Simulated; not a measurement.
# From J_ij to an ordering temperature, by hand: Ca2RuO4

Task: from a short table of exchange couplings for Ca2RuO4, derive the molecular field and what follows from it.

Main program and level: unnamed code; PBEsol with U = 2 eV on Ru d; plane-wave spin-polarised DFT, collinear, default PAW files, exchange couplings from one run's states.

**Measured values to reproduce.**

“Magnetization reversal and negative volume thermal expansion in Fe doped Ca2RuO4” (2016, arxiv:1605.06352) reports for Ca2RuO4, orthorhombic layered perovskite (Pbca), by SQUID magnetization (floating-zone single crystal, undoped): ordering temperature (Neel temperature) 110 K [from field-cooled magnetization measured in 0.1 T].

In doubt: warnings of the run leave room for a lower electronic state (in some of the runs), so energies may not be the lowest and differences between runs may mislead; couplings from runs with rigid moments are approximate, which bears on exchange couplings and what follows from them.

## (1) The starting structure

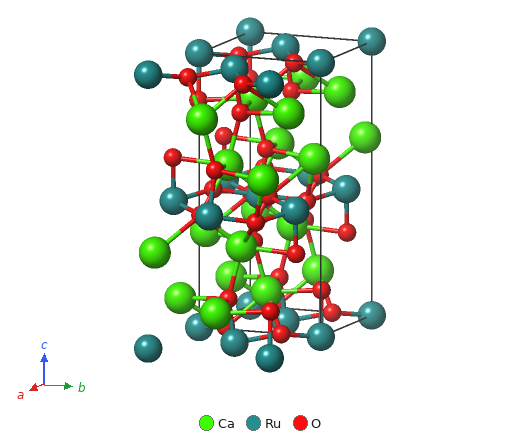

The cell as given, slightly off an axis (calcium green, ruthenium teal, oxygen red). 2×1×1 cells are drawn. Bonds to atoms that aren't drawn are left out. Some periodic images of atoms are drawn too.

## (2) Given

Input file input.yaml:

```yaml
crystal:
  lattice:
    - [5.3945, 0.0, 0.0]
    - [0.0, 5.5999, 0.0]
    - [0.0, 0.0, 11.7653]
  atoms:
    - { symbol: Ca, position: [0.0042, 0.0559, 0.3524] }
    - { symbol: Ca, position: [0.4958, 0.9441, 0.8524] }
    - { symbol: Ca, position: [0.5042, 0.4441, 0.6476] }
    - { symbol: Ca, position: [0.9958, 0.5559, 0.1476] }
    - { symbol: Ca, position: [0.9958, 0.9441, 0.6476] }
    - { symbol: Ca, position: [0.5042, 0.0559, 0.1476] }
    - { symbol: Ca, position: [0.4958, 0.5559, 0.3524] }
    - { symbol: Ca, position: [0.0042, 0.4441, 0.8524] }
    - { symbol: Ru, position: [0.0, 0.0, 0.0], spin: 1.0 }
    - { symbol: Ru, position: [0.5, 0.0, 0.5], spin: -1.0 }
    - { symbol: Ru, position: [0.5, 0.5, 0.0], spin: -1.0 }
    - { symbol: Ru, position: [0.0, 0.5, 0.5], spin: 1.0 }
    - { symbol: O, position: [0.1961, 0.3018, 0.0264] }
    - { symbol: O, position: [0.3039, 0.6982, 0.5264] }
    - { symbol: O, position: [0.6961, 0.1982, 0.9736] }
    - { symbol: O, position: [0.8039, 0.8018, 0.4736] }
    - { symbol: O, position: [0.8039, 0.6982, 0.9736] }
    - { symbol: O, position: [0.6961, 0.3018, 0.4736] }
    - { symbol: O, position: [0.3039, 0.8018, 0.0264] }
    - { symbol: O, position: [0.1961, 0.1982, 0.5264] }
    - { symbol: O, position: [0.9327, 0.9782, 0.1645] }
    - { symbol: O, position: [0.5673, 0.0218, 0.6645] }
    - { symbol: O, position: [0.4327, 0.5218, 0.8355] }
    - { symbol: O, position: [0.0673, 0.4782, 0.3355] }
    - { symbol: O, position: [0.0673, 0.0218, 0.8355] }
    - { symbol: O, position: [0.4327, 0.9782, 0.3355] }
    - { symbol: O, position: [0.5673, 0.4782, 0.1645] }
    - { symbol: O, position: [0.9327, 0.5218, 0.6645] }
magnetization:
  spin_polarized: true
kpoints:
  mp_grid: { grid: [4, 4, 2] }
  band_path:
    path:
      - [0.0, 0.0, 0.0]
      - [0.5, 0.0, 0.0]
      - [0.5, 0.5, 0.0]
      - [0.0, 0.0, 0.0]
      - [0.0, 0.0, 0.5]
      - [0.5, 0.5, 0.5]
      - [0.0, 0.5, 0.0]
    npoints: 11
hamiltonian:
  xc: pbesol
  hubbard:
    sites: [{ species: Ru, l: d, u_eff: 2.0, starting_ns: occupation_matrices }]
    projectors: ortho-atomic
scf:
  occupations: { method: fermi_dirac, width: 0.1 }
  lower_state_search: "off"
output:
  write_bands: true
  eigenstates:
    nscf_kmesh: { grid: [6, 6, 4] }
    top_band: c180
    exchange_couplings: { magnetic: [{ species: Ru }] }
checkpoint:
  read: ground.run
```

Run with:

```
$ dft run input.yaml --threads 32 --pin off --max-ram 92160MiB --backend cuda --events-out ev --progress --plain --runs-dir out --max-vram 78GiB
```

Numbers of over 12 decimals in the logs are rounded to 6 here.

Log:

```text
[...]
k-point 17 ↓: bands = ["-63.8225", "-63.8225", "-62.7844", "-62.7844", "-34.3486", "-34.3486", "-33.6374", "-33.6374", "-33.5997", "-33.5997", "-32.9631", "-32.9631", "-32.7031", "-32.7031", "-32.6799", "-32.6799", "-28.7560", "-28.7560", "-28.7531", "-28.7531", "-28.7458", "-28.7458", "-28.7428", "-28.7428", "-10.5291", "-10.5291", "-10.5104", "-10.5104", "-10.4486", "-10.4486", "-10.4314", "-10.4314", "-10.0670", [...]
Occupation matrices written to <dir>
[key lines of the parts left out:]
SCF converged after 14 iterations
```

It took 94 s on 1 × NVIDIA GB200 with 32 threads of Arm Neoverse V2, shared host; peak memory 8.5 GiB; 11 min of CPU time.

This run about the antiferromagnetic state, at constrained moments, gave the couplings below. The convention is E = −Σ J_ij e_i·e_j over ordered pairs of unit vectors, so every pair counts twice and J > 0 favours parallel moments. The Ru atoms that carry the moments see the same couplings, so one of them stands for all; s is +1 for neighbours whose moment is parallel in this state and −1 for opposed ones.

```
distance (Å)  neighbours z   s  J (meV)
        3.89             4  -1    -5.01
        5.39             2  +1   -0.232
        5.60             2  +1   -0.289
        6.47             4  -1   -0.216
```

Shells beyond 6.47 Å are left out: from this cut on the running sum stays, over the next shells, within 2.5 % of the sum out to 10.8 Å, so closeness to the program's value is partly built in; the exercise shows the formula.

## (3) Mean-field temperature

In mean field each spin sees h = 2 J₀ m along its own direction, with J₀ = Σ z s J (the 2 comes from counting each pair twice). For classical unit spins m = coth x − 1/x with x = h/k_BT, which is x/3 for small x, so order sets in at k_BT = 2 J₀/3.

| distance (Å) | z × s × J | term (meV) | running J₀ (meV) | 2 J₀/3k_B (K) |
| --- | --- | --- | --- | --- |
| 3.89 | 4 × (-1) × (-5.01) | 20.0 | 20.0 | 155 |
| 5.39 | 2 × (+1) × (-0.232) | -0.464 | 19.6 | 151 |
| 5.60 | 2 × (+1) × (-0.289) | -0.578 | 19.0 | 147 |
| 6.47 | 4 × (-1) × (-0.216) | 0.864 | 19.9 | 154 |

With k_B = 0.08617 meV/K: T = 2 × 19.86 / (3 × 0.08617) = 154 K. The program, summing all shells, gives 151 K.

## (4) A check against total energies

The energy of a collinear order is −Σ z s J a spin, with the signs s of that order. Summed by program over every pair out to 10.8 Å, against the free energies of self-consistent runs at a smearing of 0.1 eV (meV a magnetic atom, above «antiferro +−−+»; q in fractions of the reciprocal vectors of the smallest cell):

| typed order | from the couplings | self-consistent | largest moment (μB) |
| --- | --- | --- | --- |
| antiferro ++−− | 0.583 | 0.478 | 1.04 |
| ferri +++− | 20.3 | 10.4 | 1.07 |
| antiferro +−+− | 39.1 | 20.4 | 1.07 |
| ferro ++++ | 41.7 | 22.9 | 1.07 |

## (5) What came out

| Property | Result |
| --- | --- |
| J₀ from the table | 19.9 meV |
| mean-field temperature by hand | 154 K |
| mean-field temperature of the program | 151 K |

The table gives J₀ = 19.9 meV and a mean-field temperature of 154 K, 1.5 % from the program's value. Summed by distance, the neighbours at 3.89 Å support the order most, with 20.0 meV. The negative terms, 2 of 4, work against the order and lower J₀ by 1.04 meV together. The couplings miss the energies of the other orders by up to 95 %; leaving out the last 1 Å of pairs moves the sums by up to 0.0153 meV. Fluctuations lower the estimate: 67.1 K by Tyablikov, against 151 K in mean field. Possible causes of the miss against experiment: the U used is a customary value (see the range over U); classical spins order lower than quantum ones.

**Limits.** The temperatures are classical; the common factor (S+1)/S = 2 would raise each of them, so which level comes nearest to experiment can rest on a cancellation. In sibling runs with other settings (the kind of rotation, the functional, the Hubbard U and Hund's J; 6 of 6 at rigid moments) the mean-field temperature, where this order stays the lowest by its couplings, runs from 126 to 194 K. This exercise is set only for crystals whose listed pairs give the program's mean-field value within 4 %, so that agreement is no test of the method. Temperatures are for classical spins of fixed length. The cell is a database entry; whether it is the phase that this substance takes at low temperature was not checked, so the results belong to this structure alone. The self-consistent state leaves out spin–orbit coupling, though moments sit on 4d or 5d atoms. The program's own search for lower states was off in the run that this rests on.

Computed beside measured:

| quantity | measured | mean field, by hand | Tyablikov |
| --- | --- | --- | --- |
| ordering temperature (K) | 110 | 154 (+39.7 %) | 67 (-39.0 %) |

Measured values from arxiv:1605.06352 (2016).

Verdict: For the ordering temperature, of the levels listed nearest comes Tyablikov (-39.0 %) and farthest mean field, by hand (+39.7 %). No cell relaxation is part of this session.

[Logs and program files are shortened in this print: banners, set-up blocks, solver, clock and traceback lines can be left out without a mark of their own.]

[Logs are printed without paths, hosts, clocks, repeated set-up lines and the standing remarks that a program may print on its own settings, such as how far it seeks lower states.]

[Hosts, paths, dates, database ids (printed as entryN), source tags and the programs' standing remarks are cut or masked in the printed files.]

[Where a cell is said to come from a database of computed structures, the database is the Materials Project.]
